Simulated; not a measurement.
Consider TiCrP.

Space group P-62m; the calculation finds a residual pressure of about −4 GPa at this fixed cell; spin-polarised. Net moment 0.9 μB in the 9-atom cell of the calculation; other magnetic orders weren't tried. r2SCAN tends to overestimate the moments of metals.

```cif
data_structure
_symmetry_space_group_name_H-M 'P 1'
_symmetry_Int_Tables_number 1
_cell_length_a 6.3998
_cell_length_b 6.3998
_cell_length_c 3.2896
_cell_angle_alpha 90.000
_cell_angle_beta 90.000
_cell_angle_gamma 120.000
_cell_volume 116.68
loop_
_atom_site_label
_atom_site_type_symbol
_atom_site_fract_x
_atom_site_fract_y
_atom_site_fract_z
_atom_site_occupancy
Ti1 Ti 0.59370 0.00000 0.50000 1
Ti2 Ti 0.40630 0.40630 0.50000 1
Ti3 Ti 0.00000 0.59370 0.50000 1
Cr1 Cr 0.25360 0.00000 0.00000 1
Cr2 Cr 0.74640 0.74640 0.00000 1
Cr3 Cr 0.00000 0.25360 0.00000 1
P1 P 0.33333 0.66667 0.00000 1
P2 P 0.66667 0.33333 0.00000 1
P3 P 0.00000 0.00000 0.50000 1
```

These are results of DFT r2SCAN, scalar-relativistic, plane waves, PAW, not measurements.

> Predict the deformation density (crystal less neutral atoms): where will charge gather?

Cr–P (2.31 Å): Δρ is +0.07 e/Å³ at the midpoint.
- P–Ti (2.55 Å): Δρ is +0.016 e/Å³ at the midpoint, so little or no bond charge builds up halfway.
- Cr–Ti (2.73 Å): Δρ is +0.05 e/Å³ at the midpoint.
- Cr–Cr (2.81 Å): Δρ is +0.04 e/Å³ at the midpoint.
- Over the whole cell, outside the masked cores, the largest gain, 0.07 e/Å³, lies 1.2 Å from a phosphorus nucleus and 1.6 Å from a chromium one, and the largest loss lies at the edge of the masked core of Cr.
- In all about 0.25 e an atom is rearranged against the free atoms.
- Bader charges: Ti +1.37, Cr +0.33 and P −1.70 e.

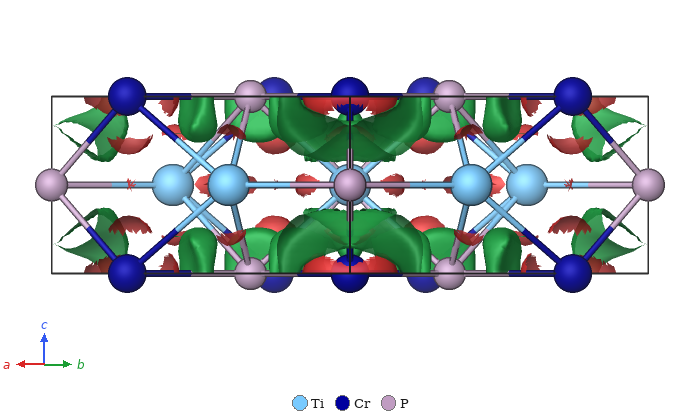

Computed deformation density: green surfaces at +0.05 and red ones at −0.05 e/Å³, in the conventional cell seen along [110] (the regions close to the nuclei are left out).

Cores are masked to 1.0 Å (Ti), 0.9 Å (Cr) and 0.8 Å (P).

In a PAW calculation such maps are meaningful between the atoms, not at the nuclei.

The run took 13 min on 2 threads of Arm Neoverse N1 (shared host), peak memory 2.1 GiB.
